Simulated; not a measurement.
## Single-point calculation of AlN

AlN (4 atoms in the cell), computed with DFT PBE, scalar-relativistic, plane waves, PAW, no spin polarisation.

The structure derives from a Materials Project entry. Figures and captions count atoms from 1; the log counts them from 0 in places.

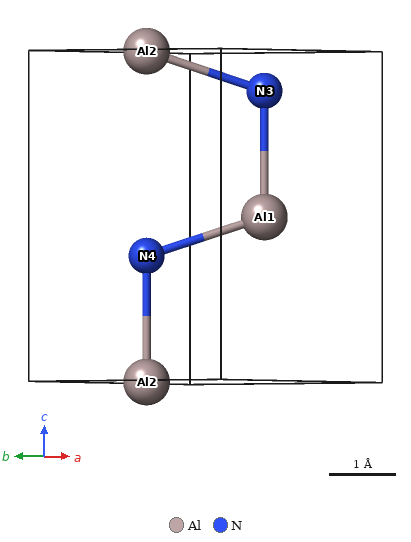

**Figure 1.** The structure (ball-and-stick view of the cell of the calculation, seen at an oblique angle; atoms are numbered from 1 in the order of the input).

Input:
```yaml
crystal:
  lattice:
    - [3.128588136, 0.0, 0.0]
    - [-1.564294068, 2.7094368037, 0.0]
    - [0.0, 0.0, 5.016955]
  atoms:
    - { symbol: Al, position: [0.66666667, 0.33333333, 0.499287] }
    - { symbol: Al, position: [0.33333333, 0.66666667, 0.999287] }
    - { symbol: "N", position: [0.66666667, 0.33333333, 0.880713] }
    - { symbol: "N", position: [0.33333333, 0.66666667, 0.380713] }
basis:
  ecutwfc: 420
kpoints:
  mp_grid: { grid: [6, 6, 4] }
hamiltonian:
  xc: pbe
scf:
  occupations: { method: gaussian, width: 0.1 }
output:
  forces: true
  stress: true
  eigenvalues: true
```

Run as:
```bash
dft run input.yaml --threads 8 --pin off --max-ram 16384MiB --backend cpu --events-out ev --progress --plain --runs-dir out
```

What the program printed:
```
Engine: dft, x86_64-unknown-linux-gnu
Pseudopotentials: kind: paw
Pseudopotential: Al, paw, valence charge 3, recommended cutoff 420 eV (normal), Al.paw
Pseudopotential: N, paw, valence charge 5, recommended cutoff 420 eV (normal), N.paw
Functional definition: PBE
  parameter kappa = 0.804
  parameter beta = 0.06672455060314922
  exchange = pbe_x(kappa = kappa, mu = beta*pi^2/3)
  correlation = pbe_c(beta = beta)
Crystal: 4 atoms, lattice volume = 42.527 Å³
Basis set: ecut = 420 eV, 833 PW (Γ), exchange–correlation on 48×48×72 points (8 copies of the dense FFT grid, shifted against one another)
Bands: 12, of which v1, the nominal top of the filled ones, is band 8 counted from 1 (7 counted from 0)
Symmetry: 12 space group operations
Space group: P63mc (ITA 186), of the structure as read, at distance tolerance 3.5e-5 Å
k-points: 21 of 144 (time reversal used)
Non-local potential: Al, projectors of the file, l = 0: 2, l = 1: 2, l = 2: 1
Non-local potential: N, projectors of the file, l = 0: 2, l = 1: 2, l = 2: 1
PAW form: soft (Blöchl's): semilocal exchange-correlation on the pseudo side does not see the compensation charge
PAW one-centre angular grid: Al, 110 points (default); XC on 64 Gauss nodes
PAW one-centre angular grid: N, 110 points (default); XC on 64 Gauss nodes
Initial density: superposition of atomic densities (neutral atoms: chi_scale 0, normalization atom), corrected by the library's trained network
Initial wavefunctions: pseudopotential atomic-orbital guess
Functional: x = pbe(κ = 0.804, μ = 0.2195149727645171), c = pbe(β = 0.06672455060314922)
SCF iter   1: F=—  HF=-1848.506386 eV  |F-HF|=—  |Δ(HF+E_count)|=         —  Δρ=7.87e-4  dr2=1.11e-4  ethr=1.77e-3  ⟨swp⟩=5.2  Hψ=1588  notcnv=0
preconditioner: auto → none  [insulator: Δε(μ)=4.044 eV  Ē_g=12.990 eV  σ=0.100 eV  W_gap=1.00  n_scr=2 (ndim 8)  ℏωp=22.8 eV  f_vac=0.000  D(μ)=0.00/eV (n_scr^D=0)  ε∞_Penn≈4.1]
SCF iter   2: F=—  HF=-1848.506709 eV  |F-HF|=—  |Δ(HF+E_count)|=   3.23e-4  Δρ=3.89e-4  dr2=1.92e-5  ethr=6.97e-7  ⟨swp⟩=2.4  Hψ=579  notcnv=0
SCF iter   3: F=—  HF=-1848.506554 eV  |F-HF|=—  |Δ(HF+E_count)|=   1.54e-4  Δρ=5.35e-5  dr2=5.13e-7  ethr=1.20e-7  ⟨swp⟩=2.2  Hψ=415  notcnv=0
iter 4 did not close the SCF: its close was put off for the readings that it lacked (scf_convergence_deferred on its scf_iter line)
SCF iter   4: F=-1848.506556 eV  HF=-1848.506556 eV  |F-HF|=9.20e-9  |Δ(HF+E_count)|=   1.38e-6  Δρ=1.10e-5  dr2=2.10e-8  ethr=3.21e-9  ⟨swp⟩=2.1  Hψ=400  notcnv=0
iter 5 did not close the SCF: its close was put off for the readings that it lacked (scf_convergence_deferred on its scf_iter line)
SCF iter   5: F=-1848.506556 eV  HF=-1848.506556 eV  |F-HF|=1.53e-9  |Δ(HF+E_count)|=   1.22e-8  Δρ=3.16e-6  dr2=2.20e-9  ethr=1.31e-10  ⟨swp⟩=2.8  Hψ=463  notcnv=0
SCF iter   6: F=-1848.506556 eV  HF=-1848.506556 eV  |F-HF|=1.30e-11  |Δ(HF+E_count)|=  6.80e-10  Δρ=2.38e-7  dr2=9.51e-12  ethr=1.38e-11  ⟨swp⟩=1.9  Hψ=779  notcnv=0
SCF 1 converged in 6 iterations: F = -1848.506556 eV  dr2 = 9.51e-12
  greatest PAW one-centre occupation: 0.787 electrons in one spin orbital (limit 2), on the N atom at site 3 (counted from 0), in its partial waves of l = 0
SCF converged after 6 iterations
Free energy (F): -1848.506556 eV
Harris-Foulkes:  -1848.506556 eV  (|F-HF|=1.30e-11)
Internal energy: -1848.506556 eV  (E = F + TS)
E sigma→0 (E₀):  -1848.506556 eV
Fermi energy:    8.977893 eV
--- Per-component energies (eV) ---
  E_band       = 28.035547
  E_kinetic    = 317.440747
  E_local      = -451.390833  (includes V_loc(G=0)·N_el)
  E_nonlocal   = 110.524164
  E_hartree    = 156.584960
  E_xc         = -203.282384
  E_vxc        = -215.421870  (∫ρ·V_xc dr)
  E_paw        = -1190.085670  (= ΣΔE_a)
  E_vpaw       = -46.286768  (= ΣTr[D̂ρ^β])
  E_aug_tail   = 0.000195  (compensation charges beyond the density's cutoff)
  E_ewald      = -588.297735
  E_smearing   = -0.000000  (= −TS)
  E_closure    = 0.000000  (closes the sum)
  Σ components = -1848.506556   (vs F -1848.506556, Δ=0.00e0)
--- Forces (eV/Å), atoms counted from 1 ---
  atom   1  Al    -0.00000000     0.00000000    -0.00508847
  atom   2  Al     0.00000000    -0.00000000    -0.00508847
  atom   3  N      0.00000000    -0.00000000     0.00507561
  atom   4  N     -0.00000000     0.00000000     0.00507561
  max |Σ_I F_I| component: 2.57e-5 eV/Å
--- Stress (GPa, compression-positive) ---
        0.273981      -0.000000      -0.000000
        0.000000       0.273981      -0.000000
       -0.000000      -0.000000       0.188450
  P = ⅓ Tr σ = 0.2455 GPa (2.455 kbar)
--- Band table (eV; the first three rows and the last of 21) ---
  k-point 0: bands = ["-8.1055", "-6.0249", "1.0538", "6.1164", "6.1164", "6.7553", "6.7553", "6.9544", "11.0013", "13.4836", "17.4172", "18.0043"]
  k-point 1: bands = ["-7.8746", "-6.4412", "1.8307", "5.7520", "6.2051", "6.2051", "6.6572", "6.6572", "11.9714", "13.5971", "17.0874", "17.9762"]
  k-point 2: bands = ["-7.2413", "-7.2413", "3.6563", "3.6563", "6.4267", "6.4267", "6.4267", "6.4267", "13.2750", "13.2750", "17.1414", "17.1414"]
  k-point 20: bands = ["-5.6321", "-5.6321", "2.1849", "2.1849", "3.1740", "3.1740", "6.1689", "6.1689", "14.3127", "14.3127", "14.6773", "14.6773"]
```

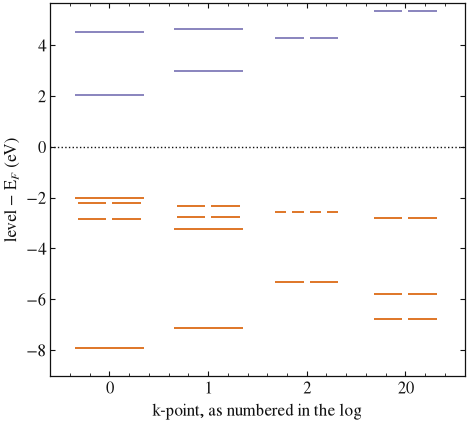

**Figure 2.** Kohn–Sham levels near the Fermi level (dotted) at the few k-points that the log prints; levels within 0.02 eV of each other stand side by side. Among these points the highest filled and lowest empty levels are 4.05 eV apart, which is the gap on the mesh.

Summary:

- outcome: converged
- space group (tolerance 0.01 Å): P6₃mc (186)
- electrons treated: 16
- free energy: −1848.5066 eV
- Fermi energy: 8.978 eV
- gap on the k-point mesh: 4.05 eV
- pressure: 0.25 GPa
- largest force (length of the vector): 0.005 eV/Å
- hardware: 8 threads of Intel Xeon (Sapphire Rapids), 32 GiB of memory available, shared host
- wall time: 1.3 s (CPU time 2.1 s)
- peak memory: 0.39 GiB
